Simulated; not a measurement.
# TiCl+ (triplet): one geometry, many settings

Aim: run TiCl+ (triplet) at one geometry under a spread of methods and options, and see what each costs and gives.

Program: an electronic-structure code, Gaussian basis. Level of theory: the settings change from run to run. These are calculated values, not measurements.

25 further runs of the same task are left out: 10 for a known fault of the program, 6 that didn't finish, 9 set aside as unsound or not needed.

## Step 1: What is computed

The geometry is a PBE0/def2-TZVP stationary point (not a proven minimum) of the parent state, kept for this charge and spin.

2 atoms, charge 1, spin multiplicity 3.

Atoms are counted from 1 here; the program's logs count them from 0.

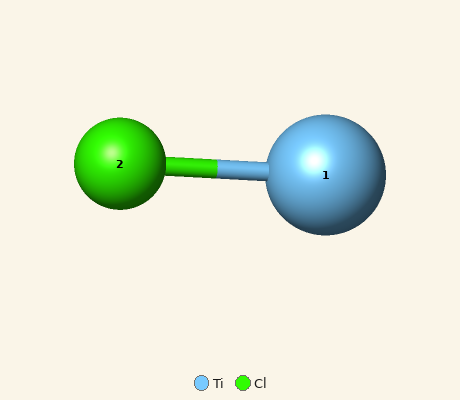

The structure; titanium blue, chlorine green; atoms are numbered from 1 in the order of the file.

## Step 2: CISD/STO-3G

Contents of in.yaml:

```yaml
crystal:
  periodic: [false, false, false]
  atoms:
    - {symbol: Ti, position_ang: [0.000000, 0.000000, 0.000000]}
    - {symbol: Cl, position_ang: [0.000000, 0.000000, 2.208423]}
basis:
  gaussian: {orbitals: STO-3G}
total_charge: 1
magnetization: {spin_polarized: false, initial_magnetization: 2}
correlation: {active_space: {ras: {orbitals: [18, 2, 7], electrons: 38, max_holes: 2, max_particles: 2}, fixed_orbitals: true}}
accuracy: high
```

The run is started by

```
$ dft run in.yaml --threads 1 --pin off --events-out ev --progress --plain --max-ram 2393MiB
```

Output:

```text
Functional definition: HF
  name "HF"
  cite "Fock, Z. Phys. 61, 126 (1930) doi:10.1007/BF01340294"
  parent pbe
  exchange = exact_x
  correlation = 0
520 factors; integrals over basis functions are off by at most 8.0e-9 eV
mean field evaluation 1: about -35211.0010 eV, gradient 2.2e1 eV
mean field evaluation 2: about -35211.0443 eV, gradient 2.2e1 eV
mean field evaluation 4: about -35214.9731 eV, gradient 2.9e0 eV
mean field evaluation 8: about -35215.1775 eV, gradient 2.0e-2 eV
mean field evaluation 16: about -35215.2234 eV, gradient 4.2e-1 eV
mean field evaluation 32: about -35215.6923 eV, gradient 1.5e-8 eV
mean field evaluation 64: about -35215.6923 eV, gradient 2.7e-8 eV
mean field evaluation 96: about -35215.5685 eV, gradient 5.3e0 eV
mean field evaluation 128: about -35214.0821 eV, gradient 2.1e0 eV
mean field evaluation 160: about -35215.1775 eV, gradient 3.5e-5 eV
mean field -35215.69230160 eV, -1294.1528220301 hartree, gradient 8.4e-9 eV, S^2 2.000000; 15 other end points of the search recorded, 0 dependent functions left out
reference -35215.69230160 eV, -1294.1528220301 hartree; 20, 18 occupied and 7, 9 virtual orbitals, 520 factors
state -35217.86692123 eV, -1294.2327378275 hartree
Total energy: -35217.86692123 eV, -1294.2327378275 hartree
```

It took 3.8 s on 1 thread of Arm Neoverse V2, shared host.

From the report: 34,964 determinants.

## Step 3: MP2 on UHF/def2-SVPD

Contents of in.yaml:

```yaml
crystal:
  periodic: [false, false, false]
  atoms:
    - {symbol: Ti, position_ang: [0.000000, 0.000000, 0.000000]}
    - {symbol: Cl, position_ang: [0.000000, 0.000000, 2.208423]}
basis:
  gaussian: {orbitals: def2-SVPD, fitting: {mean_field: def2-universal-jkfit}}
total_charge: 1
magnetization: {spin_polarized: true, initial_magnetization: 2}
correlation: {method: mp2, electrons: outside_noble_gas}
```

The command is unchanged.

Output, cut to the lines that bear on the results:

```text
Functional definition: HF
  name "HF"
  cite "Fock, Z. Phys. 61, 126 (1930) doi:10.1007/BF01340294"
  parent pbe
[...]
392 factors; integrals over basis functions are off by at most 2.2e-1 eV
[...]
mean field -35579.06292212 eV, -1307.5064460327 hartree, gradient 2.5e-6 eV, S^2 2.004114; 16 other end points of the search recorded, 0 dependent functions left out
14 core orbitals not correlated: weight in the atoms' cores, before any rotation towards them, 0.998 or more for the frozen orbitals, at most 0.001 for the correlated occupied ones
reference -35579.06292212 eV, -1307.5064460327 hartree; 6, 4 occupied and 41, 43 virtual orbitals, 392 factors
second order -4.58362151 eV of doubles, -0.00000000 eV of singles
Total energy: -35583.64654363 eV, -1307.6748910164 hartree
```

Wall time 6.5 s (1 thread of Arm Neoverse V2, shared host).

From the report: ⟨S²⟩ of the determinant 2.004 (pure triplet: 2.00).

## Step 4: BCCD on UHF/def2-SVP

Contents of in.yaml:

```yaml
crystal:
  periodic: [false, false, false]
  atoms:
    - {symbol: Ti, position_ang: [0.000000, 0.000000, 0.000000]}
    - {symbol: Cl, position_ang: [0.000000, 0.000000, 2.208423]}
basis:
  gaussian: {orbitals: def2-SVP, fitting: {mean_field: def2-universal-jkfit}}
total_charge: 1
magnetization: {spin_polarized: true, initial_magnetization: 2}
correlation: {method: bccd, electrons: valence, diis_vectors: 1}
scf: {omitted_lower_state_checks: [cluster_reference]}
```

Launched as before.

Output, cut to the lines that bear on the results:

```text
Functional definition: HF
  name "HF"
  cite "Fock, Z. Phys. 61, 126 (1930) doi:10.1007/BF01340294"
  parent pbe
[...]
392 factors; integrals over basis functions are off by at most 2.2e-1 eV
[...]
mean field -35578.78589359 eV, -1307.4962654222 hartree, gradient 1.0e-7 eV, S^2 2.004063; 16 other end points of the search recorded, 0 dependent functions left out
10 core orbitals not correlated: weight in the atoms' cores, before any rotation towards them, 1.000 or more for the frozen orbitals, at most 0.000 for the correlated occupied ones
reference -35578.78589359 eV, -1307.4962654222 hartree; 10, 8 occupied and 29, 31 virtual orbitals, 392 factors
second order -7.86803845 eV of doubles, -0.00000000 eV of singles
cycle   1  -8.48409995 eV  change   -6.2e-1 eV  update   7.6e-2
[...]
cycle  75  -8.71900307 eV  change    5.9e-6 eV  update   1.6e-5
Total energy: -35587.50489666 eV, -1307.8166828751 hartree
Checks for a lower state left out: cluster_reference
```

Wall time 8.5 s (1 thread of Arm Neoverse V2, shared host).

From the report: ⟨S²⟩ of the determinant 2.004 (pure triplet: 2.00); correlation -8.7190 eV; largest double amplitude 0.03.

## Step 5: NEVPT2(4,5)/def2-SVP

Contents of in.yaml:

```yaml
crystal:
  periodic: [false, false, false]
  atoms:
    - {symbol: Ti, position_ang: [0.000000, 0.000000, 0.000000]}
    - {symbol: Cl, position_ang: [0.000000, 0.000000, 2.208423]}
basis:
  gaussian: {orbitals: def2-SVP}
total_charge: 1
magnetization: {spin_polarized: false, initial_magnetization: 2}
correlation: {method: sc_nevpt2, electrons: outside_noble_gas, active_space: {window: {electrons: 4, orbitals: 5}}}
accuracy: high
```

Same command.

Output, cut to the lines that bear on the results:

```text
Functional definition: HF
  name "HF"
  cite "Fock, Z. Phys. 61, 126 (1930) doi:10.1007/BF01340294"
  parent pbe
[...]
960 factors; integrals over basis functions are off by at most 3.6e-9 eV
[...]
mean field -35578.70257483 eV, -1307.4932035143 hartree, gradient 2.1e-8 eV, S^2 2.000000; 20 other end points of the search recorded, 0 dependent functions left out
reference -35578.66247139 eV, -1307.4917297401 hartree; 20, 18 occupied and 29, 31 virtual orbitals, 960 factors
state -35579.02568027 eV, -1307.5050774201 hartree
state -35579.02568027 eV, -1307.5050774201 hartree; corrected -35582.91576532 eV, -1307.6480354090 hartree
state -35579.00240505 eV, -1307.5042220717 hartree
state -35579.00240505 eV, -1307.5042220717 hartree; corrected -35583.00178323 eV, -1307.6511965087 hartree
state -35579.00240505 eV, -1307.5042220717 hartree; corrected -35583.00178323 eV, -1307.6511965087 hartree
state -35579.02567833 eV, -1307.5050773488 hartree
state -35579.02567833 eV, -1307.5050773488 hartree; corrected -35582.91566344 eV, -1307.6480316648 hartree
state -35579.00240505 eV, -1307.5042220717 hartree; corrected -35583.00178323 eV, -1307.6511965087 hartree
WARN: the results are in doubt because another end's mean lies 0.023 eV lower, and its corrected mean 0.086 eV higher
Total energy: -35583.00178323 eV, -1307.6511965087 hartree
In doubt: another end's mean lies 0.023 eV lower, and its corrected mean 0.086 eV higher
```

It took 75 s on 1 thread of Arm Neoverse V2, shared host.

From the report: 100 determinants; active occupations 1.99, 1.00, 1.00, 0.01, 0.00. The program marks this result as in doubt; its last lines say why.

## Step 6: All runs side by side

 † marks a result that the program doubts.

| level | correlated | functions | energy (eV) | time |
| --- | --- | --- | --- | --- |
| CISD/STO-3G | all | 27 | -35217.8669 | 3.8 s |
| MP2 on UHF/def2-SVPD | outside noble gas | 61 | -35583.6465 | 6.5 s |
| BCCD on UHF/def2-SVP | valence | 49 | -35587.5049 | 8.5 s |
| NEVPT2(4,5)/def2-SVP † | outside noble gas | 49 | -35583.0018 | 75 s |

## Step 7: Outcome

| quantity | value |
| --- | --- |
| runs | 4 |
| quickest | CISD/STO-3G, 3.8 s |
| slowest | NEVPT2(4,5)/def2-SVP †, 75 s |

**Reading.** Total energies in different bases, with other cores or another treatment of relativity can't be set against each other. NEVPT2(4,5)/def2-SVP † took 20 times as long as CISD/STO-3G; the jobs differ in more than the method.
